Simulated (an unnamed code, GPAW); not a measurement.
# Polarisability and absorbance of two-dimensional CrTeSe (model structure), part 3 of 3

A sheet has no bulk dielectric constant, so the results for CrTeSe (model structure) are given per area. The cell was made here by substitution or stacking, whether or not such a phase is known. The cell is first relaxed with the unnamed code.

GPAW 26.7.0; DFT, LDA, plane-wave PAW (GPAW data sets), scalar-relativistic, RPA, optical limit.

So far. Step 3 (Ground state): There are states at the Fermi level within the smearing, so the occupations stay smeared and the carriers get a Drude term.

## (5) Dielectric function, RPA

Transitions between filled and empty bands, summed over the zone, give the optical response, so mesh, band count and broadening shape it.

The induced potential is part of this response.

This step: DFT, LDA, plane-wave PAW (GPAW data sets), scalar-relativistic, RPA, optical limit (GPAW 26.7.0).

Contents of df.py:

```python
from gpaw.response.df import DielectricFunction

df = DielectricFunction('full.gpw', frequencies={'type': 'nonlinear', 'domega0': 0.03, 'omega2': 8},
                        ecut=50,
                        eta=0.15,
                        nbands=44,
                        truncation='2D',
                        rate=0.03,
                        txt='df.txt')
for direction in ['x', 'z']:
    df.get_polarizability(xc='RPA', direction=direction, filename=f'df_{direction}.csv')
```

Command:

```
OMP_NUM_THREADS=1 python df.py
```

Numbers of over 12 decimals in the logs are rounded to 6 here.

The program printed:

```text
Using integrator: PointIntegrator
NonLinearFrequencyDescriptor(from 0.000 to 32.976 eV, 407 points)
Nonperiodic BCs:  [False False  True]
Using integrator: PointIntegrator
NonLinearFrequencyDescriptor(from 0.000 to 32.976 eV, 407 points)
Nonperiodic BCs:  [False False  True]
Using integrator: PointIntegrator

Calculating chi0 body with:
    Ground state adapter containing:
    Number of spins: 2
    Number of kpoints: 900
    Number of irreducible kpoints: 91
    Number of completely occupied states: 6
    Number of partially occupied states: 11

    Linear response parametrization:
    q_c: [0.0, 0.0, 0.0]
    Number of frequency points: 407
    Planewave cutoff: 50.0
    Number of bands: 44
    Number of planewaves: 129
    Broadening (eta): 0.15

Integrating chi0 body.

Symmetries of q_c:
    Direct symmetries (Uq -> q): 6
    Indirect symmetries (TUq -> q): 6
In total 12 allowed symmetries.

91 groups of equivalent kpoints. 89.888889% reduction.

Integral kind: spectral function

Calculating chi0 optical extensions with:
    Ground state adapter containing:
    Number of spins: 2
    Number of kpoints: 900
    Number of irreducible kpoints: 91
    Number of completely occupied states: 6
    Number of partially occupied states: 11

    Linear response parametrization:
    Number of frequency points: 407
    Planewave cutoff: 50.0
    Number of bands: 44
    Number of planewaves: 129
    Broadening (eta): 0.15
Integrating chi0 head and wings.

Symmetries of q_c:
    Direct symmetries (Uq -> q): 6
    Indirect symmetries (TUq -> q): 6
In total 12 allowed symmetries.

91 groups of equivalent kpoints. 89.888889% reduction.

Integral kind: spectral function wings

Calculating drude chi0 with:
    Number of frequency points:407
    Plasma frequency decay rate: 0.03 eV

    Ground state adapter containing:
    Number of spins: 2
    Number of kpoints: 900
    Number of irreducible kpoints: 91
    Number of completely occupied states: 6
    Number of partially occupied states: 11

Symmetries of q_c:
    Direct symmetries (Uq -> q): 6
    Indirect symmetries (TUq -> q): 6
In total 12 allowed symmetries.

91 groups of equivalent kpoints. 89.888889% reduction.

Integral kind: intraband
Plasma frequency:
[[1.99-0.j 0.  +0.j 0.  +0.j]
 [0.  +0.j 1.99-0.j 0.  +0.j]
 [0.  +0.j 0.  +0.j 0.03-0.j]]
```

Numbers from this step:

| Property | Result |
| --- | --- |
| strongest absorbance peak | 9.756 eV |
| peak absorbance | 13.72 % |

Some rows of df_x.csv (energy; Re and Im without local fields; Re and Im with them):

```text
0.000000, 6689.790725, -0.000000, 6689.090983, -0.000000
0.460735, -12.635015, 14.415002, -13.123962, 14.147098
0.943989, 4.947862, 11.577725, 4.543993, 11.466828
1.451455, 1.085779, 10.139199, 0.686501, 10.043690
1.984998, 1.609914, 6.984461, 1.010293, 6.741177
2.546682, -0.046851, 7.290744, -0.458408, 7.004326
3.138794, -0.521584, 5.563420, -0.786852, 5.247501
3.763875, -0.325204, 4.465994, -0.536730, 4.152911
4.424758, -0.674687, 4.263037, -0.738453, 3.991378
5.124608, -0.491194, 2.714198, -0.679388, 2.548377
5.866977, -0.186044, 1.962263, -0.474421, 1.843695
6.655862, 1.115891, 2.259347, 0.650105, 1.959095
7.495775, 0.241229, 2.770288, 0.015747, 2.477790
8.391833, 1.027089, 2.342054, 0.241436, 1.899562
9.349861, -0.889460, 4.342918, -0.133051, 2.666278
10.376517, -1.555624, 2.366293, -1.026937, 2.044264
11.479449, -1.064871, 1.890926, -0.739497, 1.341358
12.667487, -1.327605, 1.787903, -0.552225, 1.337860
13.950874, -1.695740, 1.066382, -1.054863, 1.514334
15.341572, -1.429349, 0.661474, -1.089844, 1.019298
```

The absorbance of the free sheet, E ∥ x has structure finer than the step of the table below, so its rows give means over 0.5 eV, whole bins alone (the curve runs from 0.305 to 15.9 eV). Peaks (eV: height): 2.39: 10.6, 4.38: 10.1, 7.61: 10.6, 9.75: 13.7, 13.69: 12.4.

Table of absorbance of the free sheet, E ∥ x by photon energy; means over each step:

```
photon energy (eV)  absorbance of the free sheet, E ∥ x (%)
               1.0                                     6.95
               1.5                                     8.53
               2.0                                     8.38
               2.5                                     10.2
               3.0                                     9.43
               3.5                                     8.89
               4.0                                     8.77
               4.5                                     9.48
               5.0                                     7.90
               5.5                                     7.34
               6.0                                     6.18
               6.5                                     6.72
               7.0                                     9.52
               7.5                                     10.5
               8.0                                     9.14
               8.5                                     9.86
               9.0                                     12.1
               9.5                                     13.6
              10.0                                     13.2
              10.5                                     11.4
              11.0                                     9.68
              11.5                                     8.94
              12.0                                     9.85
              12.5                                     9.90
              13.0                                     11.1
              13.5                                     12.1
              14.0                                     11.5
              14.5                                     9.81
              15.0                                     9.52
              15.5                                     8.78
```

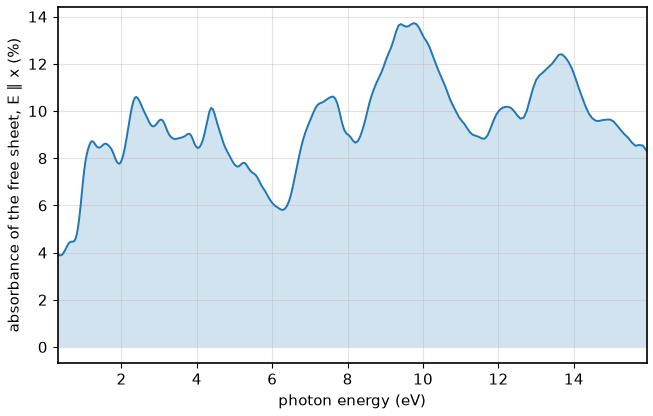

Absorbance of the free sheet, E ∥ x, plotted against photon energy.

The Im polarisability per area has structure finer than the step of the table below, so its rows give means over 1 eV, whole bins alone (the curve runs from 0.305 to 15.9 eV). Peaks (eV: height): E ∥ x 1.1: 13.0; E ∥ z 10.1: 1.69, 14.0: 1.66.

Table of Im polarisability per area by photon energy; means over each step:

```
photon energy (eV)  E ∥ x (Å)  E ∥ z (Å)
                 1       11.4     0.0167
                 2       7.80     0.0376
                 3       5.53     0.0508
                 4       3.94     0.0458
                 5       2.80     0.0823
                 6       1.79      0.149
                 7       2.28      0.266
                 8       2.07      0.424
                 9       2.41      0.855
                10       2.36       1.57
                11       1.56       1.51
                12       1.40       1.42
                13       1.50       1.30
                14       1.45       1.54
                15       1.09       1.04
```

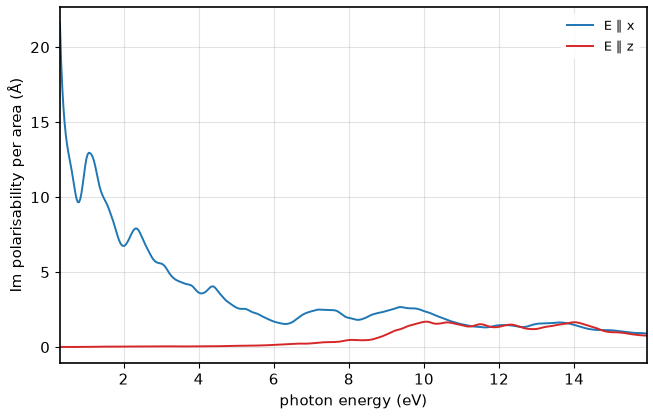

Im polarisability per area against photon energy.

Table of Re polarisability per area by photon energy:

```
photon energy (eV)  E ∥ x (Å)  E ∥ z (Å)
                 1       4.28      0.923
                 2       1.10      0.934
                 3     -0.498      0.946
                 4     -0.522      0.993
                 5     -0.826       1.08
                 6     -0.322       1.20
                 7      0.466       1.31
                 8     -0.178       1.44
                 9      0.169       1.81
                10     -0.830       1.25
                11     -0.946      0.606
                12     -0.567      0.543
                13     -0.530      0.399
                14      -1.08     0.0265
                15      -1.05     -0.323
```

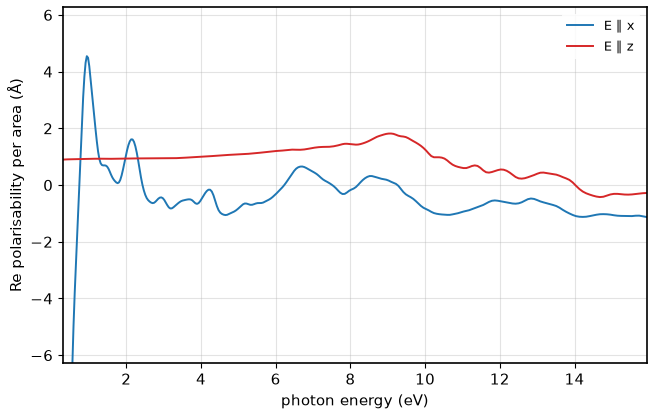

Re polarisability per area against photon energy. Below 1 eV the curve runs off the scale.

## (6) Results

```yaml
strongest_absorbance_peak: 9.76 eV
peak_absorbance: 13.7 %
```

In words: At this level (LDA, RPA) the CrTeSe sheet is metallic or nearly so and absorbs 9.9 % of green light at normal incidence. In the base run the highest peak of the absorbance, the carriers’ rise at the lowest energies apart, is 13.7 % of normally incident light, at 9.76 eV (E ∥ x, up to 16 eV). The carriers' damping of 0.03 eV is typed, not computed; it shapes the response at the lowest energies. Spin-orbit coupling is left out although heavy atoms are present. The magnetic state comes from one start and need not be the lowest. The sum runs over mesh points, so small or evenly spaced maxima can still be ripples of the mesh. The curves end at 16 eV, about where the summed bands run out. GPAW gives the polarisability directly, with the Coulomb interaction cut off across the sheet. In this version of GPAW the matrix elements of the optical limit are incomplete, which can lower ε − 1 by up to a tenth where first-row anions or d states rule, and shift it by more in d metals. GPAW's carrier term has the form −ωp²/(ω + i·rate)², which damps like twice the rate and fails at low energy, so the curves leave the lowest energies out.

[Machine, clock and banner lines and Python warnings are left out of the logs.]

[Logs are printed without paths, hosts, clocks, repeated set-up lines and the standing remarks that a program may print on its own settings, such as how far it seeks lower states.]

[Hosts, paths, dates, database ids (printed as entryN), source tags and the programs' standing remarks are cut or masked in the printed files.]
